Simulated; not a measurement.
**AsF+ (doublet): PBE, BLYP, r2SCAN, B97M-V, PBE0, B3LYP, wB97M-V, B2PLYP over vertical gaps between states, def2-QZVPP**

How well do these functionals follow the top wave-function level for AsF+ (doublet) over vertical gaps between states?

Method: def2-QZVPP, all electrons in the functionals, frozen cores in the correlation of double hybrids and RPA; program: unnamed code, Gaussian basis.

The runs, in order: PBE, BLYP, r2SCAN, B97M-V, PBE0, B3LYP, wB97M-V, B2PLYP, at charge 1, doublet; charge 1, quartet.

4 further runs of the same task are left out: 4 set aside as unsound or not needed.

## 1. What is computed

The geometry is a PBE0/def2-TZVP stationary point (not a proven minimum). No spin-orbit coupling is included. The filled d shell of As may be among the frozen orbitals whatever the setting's name suggests; the logs give the count.

2 atoms, charge 1, spin multiplicity 2.

Atoms are counted from 1 here; the program's logs count them from 0.

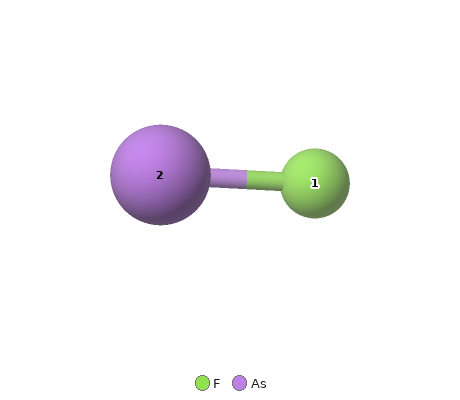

The geometry (fluorine green, arsenic purple); atoms are numbered from 1 in the order of the file.

No dispersion term is added; B97M-V, wB97M-V hold VV10 nonlocal correlation. B3LYP takes the VWN-RPA correlation.

The geometry shown and the zero of energy belong to the point charge 1, doublet. The yardstick, RCCSD(T), and other wave-function levels (R restricted, U unrestricted, valence and pair active spaces) come from earlier runs.

## 2. PBE, charge 1, doublet

File in.yaml:

```yaml
crystal:
  periodic: [false, false, false]
  atoms:
    - {symbol: F, position_ang: [0.000000, 0.000000, 0.000000]}
    - {symbol: As, position_ang: [0.000000, 0.000000, 1.659200]}
basis:
  gaussian: {orbitals: "def2-QZVPP.json"}
total_charge: 1
magnetization: {spin_polarized: true, initial_magnetization: 1}
hamiltonian: {xc: {name: PBE}}
output: {orbitals: {seedname: orbitals}}
```

The run is started by

```bash
dft run in.yaml --threads 1 --pin off --events-out ev --progress --plain --max-ram 2393MiB
```

The program printed:

```text
Functional definition: PBE
  name "PBE"
  cite "Perdew, Burke & Ernzerhof, Phys. Rev. Lett. 77, 3865 (1996) doi:10.1103/PhysRevLett.77.3865"
  parent pbe
  parameter kappa = 0.804
  parameter beta = 0.06672455060314922
  exchange = pbe_x(kappa = kappa, mu = beta*pi^2/3)
  correlation = pbe_c(beta = beta)
674 factors; their error is unknown
mean field evaluation 1: about -63521.3411 eV, gradient 7.9e1 eV
mean field evaluation 2: about -63291.9916 eV, gradient 1.9e2 eV
mean field evaluation 4: about -63538.8994 eV, gradient 1.3e1 eV
mean field evaluation 8: about -63539.2153 eV, gradient 7.3e-2 eV
mean field evaluation 16: about -63539.2116 eV, gradient 3.3e-5 eV
mean field -63539.21155492 eV, -2335.0229562189 hartree, gradient 3.3e-5 eV, S^2 0.752517; 3 other end points of the search recorded, 0 dependent functions left out
reference -63539.21158772 eV, -2335.0229574241 hartree; 21, 20 occupied and 125, 126 virtual orbitals, 674 factors
Total energy: -63539.21158772 eV, -2335.0229574241 hartree
```

It took 4.9 s on 1 thread of Arm Neoverse V1, shared host.

From the report: ⟨S²⟩ of the determinant 0.753 (pure doublet: 0.75).

## 3. PBE, charge 1, quartet

in.yaml: that of step 2 with these lines changed.

```diff
@@ -8,3 +8,3 @@
 total_charge: 1
-magnetization: {spin_polarized: true, initial_magnetization: 1}
+magnetization: {spin_polarized: true, initial_magnetization: 3}
 hamiltonian: {xc: {name: PBE}}
```

Same command.

The program printed:

```text
Functional definition: PBE
  name "PBE"
  cite "Perdew, Burke & Ernzerhof, Phys. Rev. Lett. 77, 3865 (1996) doi:10.1103/PhysRevLett.77.3865"
  parent pbe
  parameter kappa = 0.804
  parameter beta = 0.06672455060314922
  exchange = pbe_x(kappa = kappa, mu = beta*pi^2/3)
  correlation = pbe_c(beta = beta)
674 factors; their error is unknown
mean field evaluation 1: about -63517.2134 eV, gradient 7.7e1 eV
mean field evaluation 2: about -63299.7108 eV, gradient 2.1e2 eV
mean field evaluation 4: about -63528.1743 eV, gradient 3.4e1 eV
mean field evaluation 8: about -63534.3571 eV, gradient 4.4e-1 eV
mean field evaluation 16: about -63534.3540 eV, gradient 1.1e-4 eV
mean field evaluation 32: about -63534.1012 eV, gradient 2.1e0 eV
mean field -63534.35401704 eV, -2334.8444449942 hartree, gradient 1.3e-5 eV, S^2 3.752065; 4 other end points of the search recorded, 0 dependent functions left out
reference -63534.35405249 eV, -2334.8444462972 hartree; 22, 19 occupied and 124, 127 virtual orbitals, 674 factors
Total energy: -63534.35405249 eV, -2334.8444462972 hartree
```

Wall time 7 s (1 thread of Arm Neoverse V1, shared host).

From the report: ⟨S²⟩ of the determinant 3.752 (pure quartet: 3.75).

From charge 1, doublet: +4.858 eV.

## 4. BLYP, charge 1, doublet

in.yaml: that of step 3 with these lines changed.

```diff
@@ -8,4 +8,3 @@
 total_charge: 1
-magnetization: {spin_polarized: true, initial_magnetization: 3}
-hamiltonian: {xc: {name: PBE}}
-output: {orbitals: {seedname: orbitals}}
+magnetization: {spin_polarized: true, initial_magnetization: 1}
+hamiltonian: {xc: {name: BLYP}}
```

The command is unchanged.

The program printed:

```text
Functional definition: BLYP
  name "BLYP"
  cite "Becke, Phys. Rev. A 38, 3098 (1988) doi:10.1103/PhysRevA.38.3098"
  cite "Lee, Yang & Parr, Phys. Rev. B 37, 785 (1988) doi:10.1103/PhysRevB.37.785"
  parameter beta = 0.0042
  parameter a = 0.04918
  parameter b = 0.132
  parameter c = 0.2533
  parameter d = 0.349
  exchange = b88_x(beta = beta)
  correlation = lyp_c(a = a, b = b, c = c, d = d)
674 factors; their error is unknown
mean field evaluation 1: about -63533.7855 eV, gradient 8.2e1 eV
mean field evaluation 2: about -63257.5363 eV, gradient 1.9e2 eV
mean field evaluation 4: about -63551.9022 eV, gradient 1.7e1 eV
mean field evaluation 8: about -63552.3979 eV, gradient 2.0e-1 eV
mean field evaluation 16: about -63552.3945 eV, gradient 5.4e-5 eV
mean field -63552.39449801 eV, -2335.5074204418 hartree, gradient 1.5e-5 eV, S^2 0.751781; 1 other end points of the search recorded, 0 dependent functions left out
reference -63552.39473411 eV, -2335.5074291181 hartree; 21, 20 occupied and 125, 126 virtual orbitals, 674 factors
Total energy: -63552.39473411 eV, -2335.5074291181 hartree
```

Run time: 4.8 s. Hardware: 1 thread of Arm Neoverse V1, shared host.

From the report: ⟨S²⟩ of the determinant 0.752 (pure doublet: 0.75).

## 5. BLYP, charge 1, quartet

in.yaml: that of step 4 with these lines changed.

```diff
@@ -8,3 +8,3 @@
 total_charge: 1
-magnetization: {spin_polarized: true, initial_magnetization: 1}
+magnetization: {spin_polarized: true, initial_magnetization: 3}
 hamiltonian: {xc: {name: BLYP}}
```

Launched as before.

The program printed:

```text
Functional definition: BLYP
  name "BLYP"
  cite "Becke, Phys. Rev. A 38, 3098 (1988) doi:10.1103/PhysRevA.38.3098"
  cite "Lee, Yang & Parr, Phys. Rev. B 37, 785 (1988) doi:10.1103/PhysRevB.37.785"
  parameter beta = 0.0042
  parameter a = 0.04918
  parameter b = 0.132
  parameter c = 0.2533
  parameter d = 0.349
  exchange = b88_x(beta = beta)
  correlation = lyp_c(a = a, b = b, c = c, d = d)
674 factors; their error is unknown
mean field evaluation 1: about -63529.4047 eV, gradient 7.9e1 eV
mean field evaluation 2: about -63307.3703 eV, gradient 2.1e2 eV
mean field evaluation 4: about -63541.0980 eV, gradient 3.5e1 eV
mean field evaluation 8: about -63547.2807 eV, gradient 4.4e-1 eV
mean field evaluation 16: about -63547.2774 eV, gradient 3.1e-5 eV
mean field evaluation 32: about -63547.2291 eV, gradient 2.7e0 eV
mean field -63547.27736991 eV, -2335.3193694525 hartree, gradient 3.1e-5 eV, S^2 3.752093; 4 other end points of the search recorded, 0 dependent functions left out
reference -63547.27760402 eV, -2335.3193780560 hartree; 22, 19 occupied and 124, 127 virtual orbitals, 674 factors
Total energy: -63547.27760402 eV, -2335.3193780560 hartree
```

Run time: 7 s. Hardware: 1 thread of Arm Neoverse V1, shared host.

From the report: ⟨S²⟩ of the determinant 3.752 (pure quartet: 3.75).

From charge 1, doublet: +5.117 eV.

## 6. r2SCAN, charge 1, doublet

in.yaml: that of step 5 with these lines changed.

```diff
@@ -8,3 +8,3 @@
 total_charge: 1
-magnetization: {spin_polarized: true, initial_magnetization: 3}
-hamiltonian: {xc: {name: BLYP}}
+magnetization: {spin_polarized: true, initial_magnetization: 1}
+hamiltonian: {xc: {name: r2SCAN}}
```

Same command.

The program printed:

```text
Functional definition: r2SCAN
  name "r2SCAN"
  cite "Furness, Kaplan, Ning, Perdew & Sun, J. Phys. Chem. Lett. 11, 8208 (2020) doi:10.1021/acs.jpclett.0c02405"
  cite "Furness, Kaplan, Ning, Perdew & Sun, J. Phys. Chem. Lett. 11, 9248 (2020) doi:10.1021/acs.jpclett.0c03077"
  parent r2scan
  parameter k0 = 0.174
  parameter k1 = 0.065
  parameter a1 = 4.9479
  exchange = r2scan_x(k0 = k0, k1 = k1, a1 = a1)
  correlation = r2scan_c
674 factors; their error is unknown
mean field evaluation 1: about -63533.3551 eV, gradient 7.4e1 eV
mean field evaluation 2: about -63330.6869 eV, gradient 1.9e2 eV
mean field evaluation 4: about -63549.0389 eV, gradient 1.1e1 eV
mean field evaluation 8: about -63549.1886 eV, gradient 4.7e-2 eV
mean field evaluation 16: about -63549.1841 eV, gradient 5.7e-5 eV
mean field -63549.18414091 eV, -2335.3894419945 hartree, gradient 5.7e-5 eV, S^2 0.755524; 3 other end points of the search recorded, 0 dependent functions left out
reference -63549.18415222 eV, -2335.3894424101 hartree; 21, 20 occupied and 125, 126 virtual orbitals, 674 factors
Total energy: -63549.18415222 eV, -2335.3894424101 hartree
```

Wall time 11 s (1 thread of Arm Neoverse V1, shared host).

From the report: ⟨S²⟩ of the determinant 0.756 (pure doublet: 0.75).

## 7. r2SCAN, charge 1, quartet

in.yaml: that of step 6 with these lines changed.

```diff
@@ -8,3 +8,3 @@
 total_charge: 1
-magnetization: {spin_polarized: true, initial_magnetization: 1}
+magnetization: {spin_polarized: true, initial_magnetization: 3}
 hamiltonian: {xc: {name: r2SCAN}}
```

Same command.

The program printed:

```text
Functional definition: r2SCAN
  name "r2SCAN"
  cite "Furness, Kaplan, Ning, Perdew & Sun, J. Phys. Chem. Lett. 11, 8208 (2020) doi:10.1021/acs.jpclett.0c02405"
  cite "Furness, Kaplan, Ning, Perdew & Sun, J. Phys. Chem. Lett. 11, 9248 (2020) doi:10.1021/acs.jpclett.0c03077"
  parent r2scan
  parameter k0 = 0.174
  parameter k1 = 0.065
  parameter a1 = 4.9479
  exchange = r2scan_x(k0 = k0, k1 = k1, a1 = a1)
  correlation = r2scan_c
674 factors; their error is unknown
mean field evaluation 1: about -63529.7054 eV, gradient 7.1e1 eV
mean field evaluation 2: about -63350.9227 eV, gradient 1.9e2 eV
mean field evaluation 4: about -63544.2396 eV, gradient 1.2e1 eV
mean field evaluation 8: about -63544.6587 eV, gradient 6.4e-2 eV
mean field evaluation 16: about -63544.6534 eV, gradient 8.3e-5 eV
mean field -63544.65344508 eV, -2335.2229419938 hartree, gradient 8.3e-5 eV, S^2 3.754844; 0 other end points of the search recorded, 0 dependent functions left out
reference -63544.65345784 eV, -2335.2229424625 hartree; 22, 19 occupied and 124, 127 virtual orbitals, 674 factors
Total energy: -63544.65345784 eV, -2335.2229424625 hartree
```

It took 7.5 s on 1 thread of Arm Neoverse V1, shared host.

From the report: ⟨S²⟩ of the determinant 3.755 (pure quartet: 3.75).

From charge 1, doublet: +4.531 eV.

## 8. B97M-V, charge 1, doublet

in.yaml: that of step 7 with these lines changed.

```diff
@@ -8,3 +8,3 @@
 total_charge: 1
-magnetization: {spin_polarized: true, initial_magnetization: 3}
-hamiltonian: {xc: {name: r2SCAN}}
+magnetization: {spin_polarized: true, initial_magnetization: 1}
+hamiltonian: {xc: {name: B97M-V}}
```

Same command.

The program printed:

```text
Functional definition: B97M-V
  name "B97M-V"
  cite "Mardirossian & Head-Gordon, J. Chem. Phys. 142, 074111 (2015) doi:10.1063/1.4907719"
  cite "Becke, J. Chem. Phys. 107, 8554 (1997) doi:10.1063/1.475007"
  cite "Vydrov & Van Voorhis, J. Chem. Phys. 133, 244103 (2010) doi:10.1063/1.3521275"
  # Of w^i u^j: cxij and so on, Table III.
  parameter cx00 = 1.000
  parameter cx01 = 1.308
  parameter cx02 = 1.901
  parameter cx10 = 0.416
  parameter cx11 = 3.070
  parameter css00 = 1.000
  parameter css02 = -1.855
  parameter css10 = -5.668
  parameter css32 = -20.497
  parameter css42 = -20.364
  parameter cos00 = 1.000
  parameter cos01 = 1.573
  parameter cos03 = -6.298
  parameter cos10 = 2.535
  parameter cos32 = -6.427
  parameter b = 6.0
  parameter c = 0.01
  gx(w, u) = cx00 + cx01*u + cx02*u^2 + (cx10 + cx11*u)*w
  gss(w, u) = css00 + css02*u^2 + css10*w + (css32*w^3 + css42*w^4)*u^2
  gos(w, u) = cos00 + cos01*u + cos03*u^3 + cos10*w + cos32*w^3*u^2
  exchange = spin_sum(e_x_unif_s*gx(b97_w, b97_u_x))
  correlation = spin_sum(e_c_pw_mod_same_spin*gss(b97_w, b97_u_same))
      + integral(e_c_pw_mod_opposite_spin*gos(b97_w_opposite, b97_u_opposite)) + vv10(b, c)
674 factors; their error is unknown
mean field evaluation 1: about -63523.1711 eV, gradient 7.1e1 eV
mean field evaluation 2: about -63327.2543 eV, gradient 1.8e2 eV
mean field evaluation 4: about -63538.2131 eV, gradient 1.1e1 eV
mean field evaluation 8: about -63538.3597 eV, gradient 1.2e-1 eV
mean field evaluation 16: about -63538.3597 eV, gradient 1.9e-5 eV
mean field -63538.35970960 eV, -2334.9916514808 hartree, gradient 1.9e-5 eV, S^2 0.753782; 2 other end points of the search recorded, 0 dependent functions left out
reference -63538.35975515 eV, -2334.9916531546 hartree; 21, 20 occupied and 125, 126 virtual orbitals, 674 factors
Total energy: -63538.35975515 eV, -2334.9916531546 hartree
```

Wall time 17 s (1 thread of Arm Neoverse V1, shared host); peak memory 0.27 GiB.

From the report: ⟨S²⟩ of the determinant 0.754 (pure doublet: 0.75).

## 9. B97M-V, charge 1, quartet

in.yaml: that of step 8 with these lines changed.

```diff
@@ -8,3 +8,3 @@
 total_charge: 1
-magnetization: {spin_polarized: true, initial_magnetization: 1}
+magnetization: {spin_polarized: true, initial_magnetization: 3}
 hamiltonian: {xc: {name: B97M-V}}
```

The command is unchanged.

The program printed:

```text
Functional definition: B97M-V
  name "B97M-V"
  cite "Mardirossian & Head-Gordon, J. Chem. Phys. 142, 074111 (2015) doi:10.1063/1.4907719"
  cite "Becke, J. Chem. Phys. 107, 8554 (1997) doi:10.1063/1.475007"
  cite "Vydrov & Van Voorhis, J. Chem. Phys. 133, 244103 (2010) doi:10.1063/1.3521275"
  # Of w^i u^j: cxij and so on, Table III.
  parameter cx00 = 1.000
  parameter cx01 = 1.308
  parameter cx02 = 1.901
  parameter cx10 = 0.416
  parameter cx11 = 3.070
  parameter css00 = 1.000
  parameter css02 = -1.855
  parameter css10 = -5.668
  parameter css32 = -20.497
  parameter css42 = -20.364
  parameter cos00 = 1.000
  parameter cos01 = 1.573
  parameter cos03 = -6.298
  parameter cos10 = 2.535
  parameter cos32 = -6.427
  parameter b = 6.0
  parameter c = 0.01
  gx(w, u) = cx00 + cx01*u + cx02*u^2 + (cx10 + cx11*u)*w
  gss(w, u) = css00 + css02*u^2 + css10*w + (css32*w^3 + css42*w^4)*u^2
  gos(w, u) = cos00 + cos01*u + cos03*u^3 + cos10*w + cos32*w^3*u^2
  exchange = spin_sum(e_x_unif_s*gx(b97_w, b97_u_x))
  correlation = spin_sum(e_c_pw_mod_same_spin*gss(b97_w, b97_u_same))
      + integral(e_c_pw_mod_opposite_spin*gos(b97_w_opposite, b97_u_opposite)) + vv10(b, c)
674 factors; their error is unknown
mean field evaluation 1: about -63518.7606 eV, gradient 6.9e1 eV
mean field evaluation 2: about -63349.2701 eV, gradient 1.9e2 eV
mean field evaluation 4: about -63533.1002 eV, gradient 1.2e1 eV
mean field evaluation 8: about -63533.5429 eV, gradient 4.2e-2 eV
mean field evaluation 16: about -63533.5386 eV, gradient 5.9e-5 eV
mean field evaluation 32: about -63532.3494 eV, gradient 1.4e1 eV
mean field -63533.53855372 eV, -2334.8144772702 hartree, gradient 5.9e-5 eV, S^2 3.753740; 4 other end points of the search recorded, 0 dependent functions left out
reference -63533.53860357 eV, -2334.8144791019 hartree; 22, 19 occupied and 124, 127 virtual orbitals, 674 factors
Total energy: -63533.53860357 eV, -2334.8144791019 hartree
```

Run time: 26 s. Hardware: 1 thread of Arm Neoverse V1, shared host; peak memory 0.3 GiB.

From the report: ⟨S²⟩ of the determinant 3.754 (pure quartet: 3.75).

From charge 1, doublet: +4.821 eV.

## 10. PBE0, charge 1, doublet

in.yaml: that of step 9 with these lines changed.

```diff
@@ -8,3 +8,4 @@
 total_charge: 1
-magnetization: {spin_polarized: true, initial_magnetization: 3}
-hamiltonian: {xc: {name: B97M-V}}
+magnetization: {spin_polarized: true, initial_magnetization: 1}
+hamiltonian: {xc: {name: PBE0}}
+output: {orbitals: {seedname: orbitals}}
```

The command is unchanged.

The program printed:

```text
Functional definition: PBE0
  name "PBE0"
  cite "Adamo & Barone, J. Chem. Phys. 110, 6158 (1999) doi:10.1063/1.478522"
  cite "Perdew, Burke & Ernzerhof, Phys. Rev. Lett. 77, 3865 (1996) doi:10.1103/PhysRevLett.77.3865"
  parent pbe
  parameter a = 0.25
  parameter kappa = 0.804
  parameter beta = 0.06672455060314922
  exchange = (1 - a)*pbe_x(kappa = kappa, mu = beta*pi^2/3) + a*exact_x
  correlation = pbe_c(beta = beta)
743 factors; their error is unknown
mean field evaluation 1: about -63526.3594 eV, gradient 7.0e1 eV
mean field evaluation 2: about -63367.8695 eV, gradient 1.8e2 eV
mean field evaluation 4: about -63540.4249 eV, gradient 7.9e0 eV
mean field evaluation 8: about -63540.4914 eV, gradient 4.8e-2 eV
mean field evaluation 16: about -63540.6338 eV, gradient 1.4e-5 eV
mean field -63540.63382738 eV, -2335.0752237679 hartree, gradient 1.4e-5 eV, S^2 0.753977; 0 other end points of the search recorded, 0 dependent functions left out
reference -63540.63385186 eV, -2335.0752246672 hartree; 21, 20 occupied and 125, 126 virtual orbitals, 743 factors
Total energy: -63540.63385186 eV, -2335.0752246672 hartree
```

Wall time 4.9 s (1 thread of Arm Neoverse V1, shared host); peak memory 0.27 GiB.

From the report: ⟨S²⟩ of the determinant 0.754 (pure doublet: 0.75).

## 11. PBE0, charge 1, quartet

in.yaml: that of step 10 with these lines changed.

```diff
@@ -8,3 +8,3 @@
 total_charge: 1
-magnetization: {spin_polarized: true, initial_magnetization: 1}
+magnetization: {spin_polarized: true, initial_magnetization: 3}
 hamiltonian: {xc: {name: PBE0}}
```

Launched as before.

The program printed:

```text
Functional definition: PBE0
  name "PBE0"
  cite "Adamo & Barone, J. Chem. Phys. 110, 6158 (1999) doi:10.1063/1.478522"
  cite "Perdew, Burke & Ernzerhof, Phys. Rev. Lett. 77, 3865 (1996) doi:10.1103/PhysRevLett.77.3865"
  parent pbe
  parameter a = 0.25
  parameter kappa = 0.804
  parameter beta = 0.06672455060314922
  exchange = (1 - a)*pbe_x(kappa = kappa, mu = beta*pi^2/3) + a*exact_x
  correlation = pbe_c(beta = beta)
743 factors; their error is unknown
mean field evaluation 1: about -63522.6973 eV, gradient 6.7e1 eV
mean field evaluation 2: about -63398.4997 eV, gradient 1.7e2 eV
mean field evaluation 4: about -63535.7236 eV, gradient 7.1e0 eV
mean field evaluation 8: about -63535.8386 eV, gradient 3.4e-2 eV
mean field evaluation 16: about -63535.9813 eV, gradient 9.5e-6 eV
mean field -63535.98131078 eV, -2334.9042469364 hartree, gradient 9.8e-6 eV, S^2 3.755250; 1 other end points of the search recorded, 0 dependent functions left out
reference -63535.98133770 eV, -2334.9042479255 hartree; 22, 19 occupied and 124, 127 virtual orbitals, 743 factors
Total energy: -63535.98133770 eV, -2334.9042479255 hartree
```

Run time: 6 s. Hardware: 1 thread of Arm Neoverse V1, shared host; peak memory 0.27 GiB.

From the report: ⟨S²⟩ of the determinant 3.755 (pure quartet: 3.75).

From charge 1, doublet: +4.653 eV.

## 12. B3LYP, charge 1, doublet

in.yaml: that of step 11 with these lines changed.

```diff
@@ -8,4 +8,3 @@
 total_charge: 1
-magnetization: {spin_polarized: true, initial_magnetization: 3}
-hamiltonian: {xc: {name: PBE0}}
-output: {orbitals: {seedname: orbitals}}
+magnetization: {spin_polarized: true, initial_magnetization: 1}
+hamiltonian: {xc: {name: B3LYP}}
```

Same command.

The program printed:

```text
Functional definition: B3LYP
  name "B3LYP"
  cite "Stephens, Devlin, Chabalowski & Frisch, J. Phys. Chem. 98, 11623 (1994) doi:10.1021/j100096a001"
  cite "Becke, Phys. Rev. A 38, 3098 (1988) doi:10.1103/PhysRevA.38.3098"
  cite "Lee, Yang & Parr, Phys. Rev. B 37, 785 (1988) doi:10.1103/PhysRevB.37.785"
  cite "Vosko, Wilk & Nusair, Can. J. Phys. 58, 1200 (1980) doi:10.1139/p80-159"
  parameter a0 = 0.2
  parameter ax = 0.72
  parameter ac = 0.81
  exchange = (1 - a0 - ax)*slater_x + ax*b88_x + a0*exact_x
  correlation = (1 - ac)*vwn_rpa_c + ac*lyp_c
716 factors; their error is unknown
mean field evaluation 1: about -63536.3852 eV, gradient 7.4e1 eV
mean field evaluation 2: about -63356.7847 eV, gradient 1.8e2 eV
mean field evaluation 4: about -63551.6394 eV, gradient 9.0e0 eV
mean field evaluation 8: about -63551.7342 eV, gradient 1.7e-1 eV
mean field evaluation 16: about -63551.8468 eV, gradient 4.0e-5 eV
mean field -63551.84679441 eV, -2335.4872927057 hartree, gradient 4.0e-5 eV, S^2 0.752673; 0 other end points of the search recorded, 0 dependent functions left out
reference -63551.84697052 eV, -2335.4872991777 hartree; 21, 20 occupied and 125, 126 virtual orbitals, 716 factors
Total energy: -63551.84697052 eV, -2335.4872991777 hartree
```

It took 4.9 s on 1 thread of Arm Neoverse V1, shared host; peak memory 0.27 GiB.

From the report: ⟨S²⟩ of the determinant 0.753 (pure doublet: 0.75).

[end of part 1 of 2]
